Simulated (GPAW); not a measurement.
# Li2Se (Fm-3m): G0W0 with GPAW, start to end

Aim: the G0W0 gap of Li2Se (Fm-3m) on PBE, step by step.

Calculated with GPAW 26.7.0; PBE and many-body steps on it, plane waves.

### Step 1. Set-up

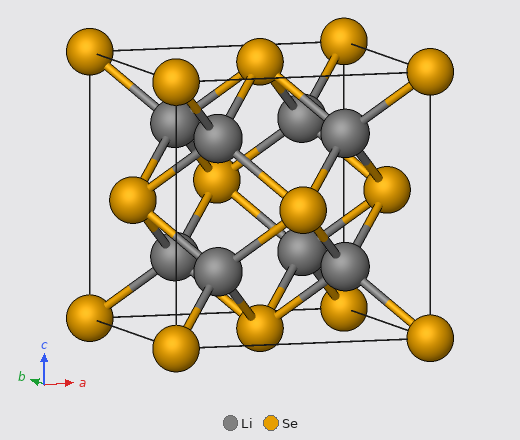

The cell as given, slightly off an axis (lithium grey, selenium orange). This picture shows the conventional cell, with its axes. Some periodic images of atoms are drawn too.

Coordinates:

```
Li Se
1.0
     0.00000    3.00250    3.00250
     3.00250    0.00000    3.00250
     3.00250    3.00250    0.00000
Li Se
2 1
Direct
  0.25000 0.25000 0.25000
  0.75000 0.75000 0.75000
  0.00000 0.00000 0.00000
```

The cell and positions come from the Crystallography Open Database and are kept as given unless a step says otherwise.

### Step 2. Ground state

This step: GPAW 26.7.0; DFT, PBE, plane waves, PAW.

The ground-state density comes first.

File run.py:

```python
import json
import numpy as np
from gpaw.mpi import world
from ase import Atoms
from gpaw import GPAW, PW, FermiDirac

atoms = Atoms(['Li', 'Li', 'Se'],
    cell=[[0.0000000000, 3.0025000000, 3.0025000000],
      [3.0025000000, 0.0000000000, 3.0025000000],
      [3.0025000000, 3.0025000000, 0.0000000000]],
    scaled_positions=[[0.2500000000, 0.2500000000, 0.2500000000],
      [0.7500000000, 0.7500000000, 0.7500000000],
      [0.0000000000, 0.0000000000, 0.0000000000]],
    pbc=(True, True, True))
calc = GPAW(mode=PW(600),
    xc='PBE',
    kpts={'size': (8, 8, 8), 'gamma': True},
    occupations=FermiDirac(0.001),
    nbands=-7,
    convergence={'density': 1e-6, 'bands': -3},
    maxiter=100,
    txt='gs.txt')
atoms.calc = calc
res = {'energy': atoms.get_potential_energy()}
kpts = calc.get_ibz_k_points()
res['kpts'] = kpts
res['eigenvalues'] = [calc.get_eigenvalues(kpt=k) for k in range(len(kpts))]
res['n_electrons'] = calc.get_number_of_electrons()
calc.write('gs.gpw')

if world.rank == 0:
    with open('result.json', 'w') as f:
        json.dump(res, f, default=lambda x: x.tolist())
```

Started as:

```console
$ mpirun -n 4 gpaw python run.py
```

Numbers of over 12 decimals in the logs are rounded to 6 here.

Log:

```text
__  _  _
 | _ |_)|_||  |
 |__||  | ||/\| - 26.7.0

Input parameters:
  mode=PW(ecut=600.0),
  convergence={'density': 1e-06, 'bands': -3},
  kpts=MonkhorstPack(size=(8, 8, 8), gamma=True),
  maxiter=100,
  nbands=-7,
  occupations=Occupations(name='fermi-dirac', width=0.001, fixmagmom=False),
  xc=XC(name='PBE')
  [... matrices ...]
Diagonalizing LCAO Hamiltonian
Converting LCAO to pw mode

                     Li

            Li

       Se

Atoms  # Å, Bohr magnetons
|   | symbol |        x |        y |        z |    initial magnetic moments |
| 0 |     Li | 1.501250 | 1.501250 | 1.501250 | ( 0.0000,  0.0000,  0.0000) |
| 1 |     Li | 4.503750 | 4.503750 | 4.503750 | ( 0.0000,  0.0000,  0.0000) |
| 2 |     Se | 0.000000 | 0.000000 | 0.000000 | ( 0.0000,  0.0000,  0.0000) |

Unit cell  # Å
| periodic |        x |        y |        z |  lengths |    angles |
|      yes | 0.000000 | 3.002500 | 3.002500 | 4.246176 | 60.000000 |
|      yes | 3.002500 | 0.000000 | 3.002500 | 4.246176 | 60.000000 |
|      yes | 3.002500 | 3.002500 | 0.000000 | 4.246176 | 60.000000 |

Number of symmetries: 48
Symmetry operations  # r_c * U_cc + t_c -> r_c
|    | kind |            matrix            |
|  0 |  σ   |  1, 0, 0,  1, 0,-1,  1,-1, 0 |
|  1 |  C2  |  1, 0, 0,  1,-1, 0,  1, 0,-1 |
|  2 |  E   |  1, 0, 0,  0, 1, 0,  0, 0, 1 |
|  3 |  σ   |  1, 0, 0,  0, 0, 1,  0, 1, 0 |
|  4 |  C4  |  1, 0,-1,  1, 0, 0,  1,-1, 0 |
|  5 |  S6  |  1, 0,-1,  1,-1, 0,  1, 0, 0 |
|  6 |  σ   |  1, 0,-1,  0, 1,-1,  0, 0,-1 |
|  7 |  C3  |  1, 0,-1,  0, 0,-1,  0, 1,-1 |
|  8 |  S6  |  1,-1, 0,  1, 0, 0,  1, 0,-1 |
|  9 |  C4  |  1,-1, 0,  1, 0,-1,  1, 0, 0 |
| 10 |  C3  |  1,-1, 0,  0,-1, 1,  0,-1, 0 |
| 11 |  σ   |  1,-1, 0,  0,-1, 0,  0,-1, 1 |
| 12 |  σ   |  0, 1, 0,  1, 0, 0,  0, 0, 1 |
| 13 |  C4  |  0, 1, 0,  0, 1,-1, -1, 1, 0 |
| 14 |  C3  |  0, 1, 0,  0, 0, 1,  1, 0, 0 |
| 15 |  S6  |  0, 1, 0, -1, 1, 0,  0, 1,-1 |
| 16 |  C2  |  0, 1,-1,  1, 0,-1,  0, 0,-1 |
| 17 |  σ   |  0, 1,-1,  0, 1, 0, -1, 1, 0 |
| 18 |  S4  |  0, 1,-1,  0, 0,-1,  1, 0,-1 |
| 19 |  C4  |  0, 1,-1, -1, 1, 0,  0, 1, 0 |
| 20 |  C3  |  0, 0, 1,  1, 0, 0,  0, 1, 0 |
| 21 |  σ   |  0, 0, 1,  0, 1, 0,  1, 0, 0 |
| 22 |  S6  |  0, 0, 1,  0,-1, 1, -1, 0, 1 |
| 23 |  C4  |  0, 0, 1, -1, 0, 1,  0,-1, 1 |
| 24 |  S4  |  0, 0,-1,  1, 0,-1,  0, 1,-1 |
| 25 |  C3  |  0, 0,-1,  0, 1,-1,  1, 0,-1 |
| 26 |  C2  |  0, 0,-1,  0,-1, 0, -1, 0, 0 |
| 27 |  S6  |  0, 0,-1, -1, 0, 0,  0,-1, 0 |
| 28 |  S4  |  0,-1, 1,  1,-1, 0,  0,-1, 0 |
| 29 |  C4  |  0,-1, 1,  0, 0, 1, -1, 0, 1 |
| 30 |  C2  |  0,-1, 1,  0,-1, 0,  1,-1, 0 |
| 31 |  σ   |  0,-1, 1, -1, 0, 1,  0, 0, 1 |
| 32 |  C3  |  0,-1, 0,  1,-1, 0,  0,-1, 1 |
| 33 |  S6  |  0,-1, 0,  0, 0,-1, -1, 0, 0 |
| 34 |  S4  |  0,-1, 0,  0,-1, 1,  1,-1, 0 |
| 35 |  C2  |  0,-1, 0, -1, 0, 0,  0, 0,-1 |
| 36 |  C2  | -1, 1, 0,  0, 1, 0,  0, 1,-1 |
| 37 |  S6  | -1, 1, 0,  0, 1,-1,  0, 1, 0 |
| 38 |  S4  | -1, 1, 0, -1, 0, 1, -1, 0, 0 |
| 39 |  C3  | -1, 1, 0, -1, 0, 0, -1, 0, 1 |
| 40 |  S6  | -1, 0, 1,  0, 0, 1,  0,-1, 1 |
| 41 |  C2  | -1, 0, 1,  0,-1, 1,  0, 0, 1 |
| 42 |  C3  | -1, 0, 1, -1, 1, 0, -1, 0, 0 |
| 43 |  S4  | -1, 0, 1, -1, 0, 0, -1, 1, 0 |
| 44 |  C2  | -1, 0, 0,  0, 0,-1,  0,-1, 0 |
| 45 |  i   | -1, 0, 0,  0,-1, 0,  0, 0,-1 |
| 46 |  σ   | -1, 0, 0, -1, 1, 0, -1, 0, 1 |
| 47 |  C2  | -1, 0, 0, -1, 0, 1, -1, 1, 0 |

BZ-sampling:
  Number of BZ points: 512
  Number of IBZ points: 29

  Monkhorst-Pack size: [8, 8, 8]
  Monkhorst-Pack shift: [0.0625, 0.0625, 0.0625]

K-points  # in reciprocal-cell coordinates
|     |                                coordinates |     weight |
|   0 | (  0.00000000,   0.00000000,   0.00000000) | 0.00195312 |
|   1 | (  0.12500000,   0.12500000,   0.00000000) | 0.01171875 |
|   2 | (  0.12500000,   0.12500000,   0.12500000) | 0.01562500 |
|   3 | (  0.25000000,   0.12500000,   0.12500000) | 0.02343750 |
|   4 | (  0.25000000,   0.25000000,   0.00000000) | 0.01171875 |
|   5 | (  0.25000000,   0.25000000,   0.12500000) | 0.04687500 |
|   6 | (  0.25000000,   0.25000000,   0.25000000) | 0.01562500 |
|   7 | (  0.37500000,   0.25000000,  -0.37500000) | 0.04687500 |
|   8 | (  0.37500000,   0.25000000,   0.12500000) | 0.04687500 |
|   9 | (  0.37500000,   0.25000000,   0.25000000) | 0.04687500 |
| ... |                                            |            |
|  28 | (  0.50000000,   0.50000000,   0.50000000) | 0.00781250 |

Plane wave coefficients: 1832
Cutoff: 600.0 eV

Spin-components: 1 (collinear spins)
Bands:           11
Projectors:      11
Spin-degeneracy: 2
Datatype:        complex128

  Storage: CPU
  Wave functions: 9_222_928 bytes (2_305_732 per core)
  Projectors: 16_768_960 bytes (4_192_240 per core)
  [... matrices ...]
Parallelization:
  kpt:    4
  domain: 1
  band:   1

Density:
  Valence electrons: 8.0
  Components: 1
  Grid points: [24 24 24]
  Charge: 0.0  # |e|

Potential:
  Grid points: [24 24 24]

species:
  Li:
    name:    Lithium
    Z:       3.0
    valence: 1
    core:    2
    charge:  0.0  # [|e|]
    compensation charges:
      type: gauss
      rc: 0.33  # [Å]
      lmax: 2
    cutoffs:
      filter: 1.91  # [Å]
      core: 2.55  # [Å]
    projectors
    | kind |    occ | energy [eV] | rcut [Å] |
    |   2s |  1.000 |      -2.874 |    1.058 |
    |   2p |  0.000 |      -1.090 |    1.058 |
    |    s |        |      24.337 |    1.058 |

    Using partial waves for Li as LCAO basis

  Se:
    name:    Selenium
    Z:       34.0
    valence: 6
    core:    28
    charge:  0.0  # [|e|]
    compensation charges:
      type: gauss
      rc: 0.27  # [Å]
      lmax: 2
    cutoffs:
      filter: 1.77  # [Å]
      core: 2.67  # [Å]
    projectors
    | kind |    occ | energy [eV] | rcut [Å] |
    |   4s |  2.000 |     -17.277 |    0.847 |
    |   4p |  4.000 |      -6.512 |    1.005 |
    |    s |        |       9.935 |    0.847 |
    |    p |        |      20.699 |    1.005 |
    |    d |        |       0.000 |    0.847 |

    Using partial waves for Se as LCAO basis

Reference energy: -66509.107771  # eV

eigensolver:
  PPCG
  Converge bands: -3
  niter=2

density mixing:
  MSR1-Mixer
  Pratt-step length: 0.05
  Maximum mixing coefficient: 0.75
  Old densities: 10
  SVD Regularization: 0.005
  Good broyden scale: 1.0
  Trust region scale: 1.0
  Backstep threshold: 4.0
  History deletion threshold: 6.0
  Fourier metric: weight=20.0, sigma=0.015

occupation numbers:
  Fermi-Dirac:
    width: 0.0010  # eV

poisson solver:
  ecut: 4800.0  # eV

xc functional:
  name: PBE with 2 nearest neighbor stencil

Initialization done in: 0.908 s

convergence criteria:
- Maximum integral of absolute [dens]ity change: 1e-06 electrons / valence electron
- Maximum [total energy] change in last 3 cyles: 0.0005 eV / valence electron
- Maximum integral of absolute [eigenst]ate change: 4e-08 eV^2 / valence electron
maximum number of iterations: 100

SCF iterations
|iter     |     time |      energy | eigst |  dens |
|iter:   1|  |  -11.130031 | +0.67 |       |
|iter:   2|  |  -11.121288 | -1.37 | -1.01 |
|iter:   3|  |  -11.081234 | -2.18 | -1.03 |
|iter:   4|  |  -11.084800 | -3.03 | -1.59 |
|iter:   5|  |  -11.085070c| -4.18 | -2.35 |
|iter:   6|  |  -11.085126c| -5.14 | -2.81 |
|iter:   7|  |  -11.085126c| -6.79 | -3.58 |
|iter:   8|  |  -11.085126c| -7.54c| -4.70 |
|iter:   9|  |  -11.085126c| -8.00c| -5.21 |
|iter:  10|  |  -11.085126c| -8.99c| -6.32c|

Converged in 10 steps
SCF loop duration: 2.125 s (0.212 s/step)
Energy contributions relative to reference atoms: (reference = -66509.107771)
  [... matrices ...]
Energy contributions:
  Kinetic:          14.749336
  Coulomb:         -14.428090
  Zero:             -0.030716
  External:          0.000000
  Xc:              -11.375656
  Entropy:          -0.000000
  Spinorbit:         0.000000
  ----------------------------
  Free energy:     -11.085126
  Extrapolated:    -11.085126

dipole moment: (-22.085476, -22.085476, -22.085476)  # |e|*Ang

Fermi level: 3.121
Eigenvalues  # (at kpt = [0.000, 0.000, 0.000])
| band index |      eig [eV] | occ [0-2] |
|          0 |        -9.696 |     2.000 |
|          1 |         1.696 |     2.000 |
|          2 |         1.696 |     2.000 |
|          3 |         1.696 |     2.000 |
|          4 |         5.077 |     0.000 |
|          5 |         7.321 |     0.000 |
|          6 |         7.321 |     0.000 |
|          7 |         7.321 |     0.000 |
|          8 |        12.648 |     0.000 |
|          9 |        12.648 |     0.000 |
|         10 |        12.648 |     0.000 |

Gap: 2.974 eV
Transition (v -> c):
  (s=0, k=0, n=3, [0.00, 0.00, 0.00]) -> (s=0, k=24, n=4, [0.50, 0.50, 0.00])
Direct/indirect transitions are different
Direct gap: 3.381 eV
Transition at: (s=0, k=0, n=3, [0.00, 0.00, 0.00])
# Writing to gs.gpw (mode='')
  [... matrices ...]
```

Run time: 4.5 s. Hardware: 4 MPI ranks of Arm Neoverse V2, shared host; peak memory 0.64 GiB; 17 s of CPU time.

Numbers from this step:

```yaml
total_energy: -11.09 eV
gap: 2.974 eV
k_of_the_valence_top: 0, 0, 0
k_of_the_conduction_bottom: 0.5, 0.5, 0
least_direct_gap: 3.381 eV
```

The gap is indirect, with the least direct gap 0.41 eV higher.

### Step 3. Empty states on the mesh, 4×4×4 mesh, 495 bands

The sums over transitions need many empty states on a uniform mesh; this step solves for them.

File run.py:

```python
import json
import numpy as np
from gpaw.mpi import world
from gpaw import GPAW

calc = GPAW('gs.gpw').fixed_density(kpts={'size': (4, 4, 4), 'gamma': True},
    parallel={'domain': 1, 'band': 1},
    txt='nscf.txt')
calc.diagonalize_full_hamiltonian(nbands=495)
calc.write('full.gpw', mode='all')
res = {}
kpts = calc.get_ibz_k_points()
res['kpts'] = kpts
res['eigenvalues'] = [calc.get_eigenvalues(kpt=k) for k in range(len(kpts))]
res['n_electrons'] = calc.get_number_of_electrons()

if world.rank == 0:
    with open('result.json', 'w') as f:
        json.dump(res, f, default=lambda x: x.tolist())
```

Started as:

```console
$ mpirun -n 4 gpaw python run.py
```

Log:

```text
Diagonalizing LCAO Hamiltonian
Converting LCAO to pw mode
convergence criteria:
- Maximum integral of absolute [eigenst]ate change: 4e-08 eV^2 / valence electron
maximum number of iterations: 100

SCF iterations
|iter     |     time |      energy | eigst |  dens |
|iter:   1|  |             | +0.69 |       |
|iter:   2|  |             | -1.61 |       |
|iter:   3|  |             | -3.78 |       |
|iter:   4|  |             | -5.39 |       |
|iter:   5|  |             | -7.05 |       |
|iter:   6|  |             | -7.69c|       |
SCF steps: 6
  __  _  _
 | _ |_)|_||  |
 |__||  | ||/\| - 26.7.0

Input parameters:
  mode=PW(ecut=600.0),
  convergence={'density': 1e-06, 'bands': -3},
  gpts=array([24, 24, 24]),
  kpts=MonkhorstPack(size=(4, 4, 4), gamma=True),
  maxiter=100,
  nbands=11,
  occupations=Occupations(name='fermi-dirac', width=0.001, fixmagmom=False),
  parallel={'domain': 1, 'band': 1},
  xc=XC(name='PBE')
Matrix size: 1812x1812
# Writing to full.gpw (mode='all')
  [... matrices ...]

timing:  # [seconds]
  Total: 11.180  # ━━━━━━━━━━━━━━━━━━━━━━━━━━━━━━━━━━━━━━━━━━━━━━━━━━━━━━━━━━
```

Elapsed: 14 s, on 4 MPI ranks; peak memory 1.7 GiB.

Numbers from this step:

```
gap                                                           : 2.974 eV
k of the valence top                                          : 0, 0, 0
k of the conduction bottom                                    : 0.5, 0.5, 0
least direct gap                                              : 3.381 eV
k points computed                                             : 8
lowest point of the top converged band, above the valence top : 239.2311 eV
```

On this mesh the gap is 2.974 eV.

### Step 4. Screening and self-energy, 4×4×4 mesh, 225 bands, screening to 150 eV

G0W0 replaces the xc potential by the self-energy, built once from these orbitals. Only a window of levels is corrected, while the sums run over the empty bands that the input names.

This step: G0W0 on PBE, plane waves, PAW.

File run.py:

```python
import json
import numpy as np
from gpaw.mpi import world
from gpaw.response.g0w0 import G0W0

gw = G0W0('full.gpw',
    filename='gw',
    kpts=[0, 5],
    bands=(2, 6),
    ecut=150,
    nbands=225,
    integrate_gamma='WS',
    ppa=True)
gw.calculate()
res = {mode: {k: v for k, v in r.items() if k != 'sigma_eskwn'}
       for mode, r in gw.all_results.items()}

if world.rank == 0:
    with open('result.json', 'w') as f:
        json.dump(res, f, default=lambda x: x.tolist())
```

Started as:

```console
$ mpirun -n 4 gpaw python run.py
```

Log:

```text
Using integrator: PointIntegrator
FrequencyGridDescriptor(from 0.000+0.000j to 0.000+27.211j eV, 2 points)
Nonperiodic BCs:  [False False False]
Using integrator: PointIntegrator
FrequencyGridDescriptor(from 0.000+0.000j to 0.000+27.211j eV, 2 points)
Nonperiodic BCs:  [False False False]
  ___  _ _ _
 |   || | | |
 | | || | | |
 |__ ||_____|
 |___|

BZ k-points: Symmetries present (total): 48

  [... matrices ...]
64 k-points: 4 x 4 x 4 Monkhorst-Pack grid + [1/8,1/8,1/8]
8 k-points in the irreducible part of the Brillouin zone
       k-points in crystal coordinates                weights
   0:     0.00000000    0.00000000    0.00000000          1/64
   1:     0.25000000    0.25000000    0.00000000          6/64
   2:     0.25000000    0.25000000    0.25000000          8/64
   3:     0.50000000    0.25000000   -0.25000000          6/64
   4:     0.50000000    0.25000000    0.25000000         12/64
   5:     0.50000000    0.50000000    0.00000000          3/64
   6:     0.50000000    0.50000000    0.25000000         24/64
   7:     0.50000000    0.50000000    0.50000000          4/64

Distributing spins, k-points and bands (1 x 2 x 4) over 4 processes
Number of blocks: 1

Quasi particle states:
k-points (IBZ indices): [0, 5]
Band range: (2, 6)
  [... matrices ...]
Computational parameters:
Plane wave cut-off: 150 eV
Number of bands: 225
Coulomb cutoff: None
Broadening: 0.1 eV

fxc modes: GW
Kernel: RPA
Using Godby-Needs plasmon-pole approximation:
  Fitting energy: i*E0, E0 = 1.000 Hartree
Summing all q:

Calculating screened Coulomb potential
No Coulomb truncation
FrequencyGridDescriptor(from 0.000+0.000j to 0.000+27.211j eV, 2 points)
Removing empty qpoint cache files...

Calculating chi0 body with:
    Ground state adapter containing:
    Number of spins: 1
    Number of kpoints: 64
    Number of irreducible kpoints: 8
    Number of completely occupied states: 4
    Number of partially occupied states: 4
    Occupied states memory: 0.84375 M / cpu

    Linear response parametrization:
    q_c: [0.0, 0.0, 0.0]
    Number of frequency points: 2
    Planewave cutoff: 150.0
    Number of bands: 225
    Number of planewaves: 229
    Broadening (eta): 1e-06
    comm.size: 4
    kncomm.size: 4
    blockcomm.size: 1

    Memory estimate of potentially large arrays:
        chi0_wGG: 1.600372 M / cpu
Integrating chi0 body.

Symmetries of q_c:
    Direct symmetries (Uq -> q): 48
    Indirect symmetries (TUq -> q): 0
In total 48 allowed symmetries.

  [... matrices ...]
8 groups of equivalent kpoints. 87.5% reduction.

Integral kind: response function
Integrating chi0 head and wings.

Symmetries of q_c:
    Direct symmetries (Uq -> q): 48
    Indirect symmetries (TUq -> q): 0
In total 48 allowed symmetries.

  [... matrices ...]
8 groups of equivalent kpoints. 87.5% reduction.

Integral kind: response function wings

Calculating chi0 body with:
    Ground state adapter containing:
    Number of spins: 1
    Number of kpoints: 64
    Number of irreducible kpoints: 8
    Number of completely occupied states: 4
    Number of partially occupied states: 4
    Occupied states memory: 0.84375 M / cpu

    Linear response parametrization:
    q_c: [0.25, 0.25, 0.0]
[... the further q-points ...]

Results:
f:      Occupation numbers
eps:     KS-eigenvalues [eV]
vxc:     KS vxc [eV]
exx:     Exact exchange [eV]
sigma:   Self-energies [eV]
dsigma:  Self-energy derivatives
Z:       Renormalization factors
qp:      QP-energies [eV]

k-point 0 (0): (0.000, 0.000, 0.000)                GW
band       f     eps     vxc     exx   sigma  dsigma       Z      qp
                                                                   GW
   2   1.000   1.696 -14.411 -17.208   1.326  -0.262   0.793   0.530
   3   1.000   1.696 -14.411 -17.208   1.326  -0.262   0.793   0.530
   4   0.000   5.077  -9.743  -5.864  -3.364  -0.219   0.820   5.499
   5   0.000   7.321  -8.438  -4.103  -3.575  -0.222   0.818   7.942

k-point 1 (5): (0.500, 0.500, 0.000)                GW
band       f     eps     vxc     exx   sigma  dsigma       Z      qp
                                                                   GW
   2   1.000   0.257 -12.630 -15.961   1.666  -0.275   0.784  -1.048
   3   1.000   0.257 -12.630 -15.961   1.666  -0.275   0.784  -1.048
   4   0.000   4.670  -7.367  -3.856  -3.169  -0.210   0.826   4.953
   5   0.000   7.876  -9.370  -5.079  -3.670  -0.226   0.815   8.382
```

It took 57 s on 4 MPI ranks; peak memory 1.2 GiB.

This step gave:

```yaml
g0w0_gap_on_the_points_computed: 4.423 eV
least_direct_g0w0_gap_on_the_computed_points: 4.969 eV
z_at_the_valence_top: 0.7927
z_at_the_conduction_bottom: 0.8262
starting_gap_on_the_mesh: 2.974 eV
k_of_the_valence_top: 0, 0, 0
k_of_the_conduction_bottom: 0.5, 0.5, 0
```

The gap on the mesh goes from 2.97 eV to 4.42 eV, a correction of +1.45 eV.

Limits: finite bands, cutoff and mesh; no spin-orbit coupling; coarse k mesh. v1 is the top filled band, c1 the lowest empty one. The levels before and after the correction (eV, zero at the valence-band top of each column):

```csv
,conduction bottom,valence top
Kohn-Sham,2.97,0.00
G0W0,4.42,0.00
```

```csv
,level,energy (eV)
Kohn-Sham,Γ v2-v1,0.000
Kohn-Sham,Γ c1,3.381
Kohn-Sham,Γ c2,5.624
Kohn-Sham,(0.5 0.5 0) v2-v1,-1.439
Kohn-Sham,(0.5 0.5 0) c1,2.974
Kohn-Sham,(0.5 0.5 0) c2,6.180
G0W0,Γ v2-v1,0.000
G0W0,Γ c1,4.969
G0W0,Γ c2,7.411
G0W0,(0.5 0.5 0) v2-v1,-1.578
G0W0,(0.5 0.5 0) c1,4.423
G0W0,(0.5 0.5 0) c2,7.852
```

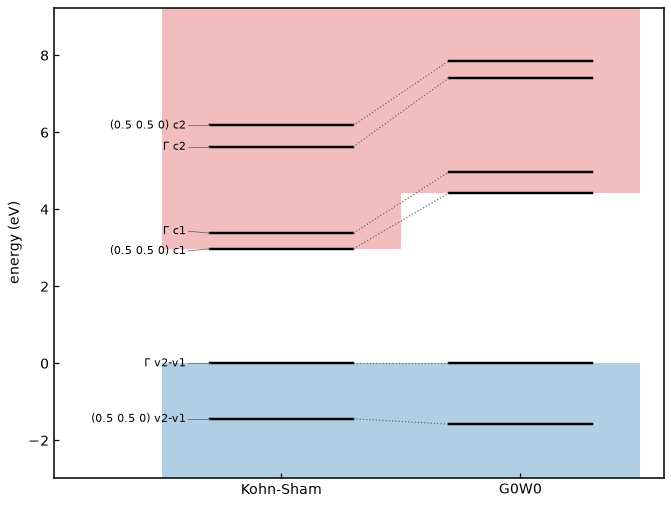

Levels before and after the correction. Shaded: valence and conduction bands.

### Step 5. Where the time went

Times are wall times on 4 MPI ranks of Arm Neoverse V2, shared host, good to a factor of about two.

```csv
step,time,share,memory (GiB)
ground state,4.5 s,6 %,0.64
empty states on the mesh,14 s,18 %,1.7
screening and self-energy,57 s,76 %,1.2
```

### Step 6. Outcome

```yaml
pbe_gap: 2.97 eV, indirect
g0w0_gap_on_the_mesh: 4.42 eV
gw_settings: 4×4×4 mesh, 225 bands, screening to 150 eV, Godby-Needs plasmon pole
known_limits: not at the basis limit; no spin-orbit coupling; coarse k mesh
```

G0W0 moves the gap on the mesh from 2.97 eV to 4.42 eV (+1.45 eV), with Z of 0.79 and 0.83 at the edges. Only 2 of the mesh's irreducible points were corrected, so a valley elsewhere could overtake. The dearest step here is «screening and self-energy». Bands and cutoff are finite, so the gap is not at the basis limit. The miss can reach some tenths of an eV and take either sign; the mesh is an error of its own. These stock PAW sets were not made for GW; the filled d or f shell of Se lies in the frozen core, which bears on start and correction. In the G0W0 run levels were corrected at 2 k points alone, so a gap called «on the mesh» is the least over those, and an edge elsewhere would be missed. The 4×4×4 mesh is coarse for this cell, which bears on the long-range parts of exchange and screening. The many-body steps are scalar-relativistic: spin-orbit coupling is not in them.

[Paths, hosts, dates, memory and timing lines, banners, echoed tables and standing remarks are left out of the program output.]

[Logs are printed without paths, hosts, clocks, repeated set-up lines and the standing remarks that a program may print on its own settings, such as how far it seeks lower states.]

[Runs of the session that timed out or met a known fault of the program may be left out.]

[Hosts, paths, dates, database ids (printed as entryN), source tags and the programs' standing remarks are cut or masked in the printed files.]
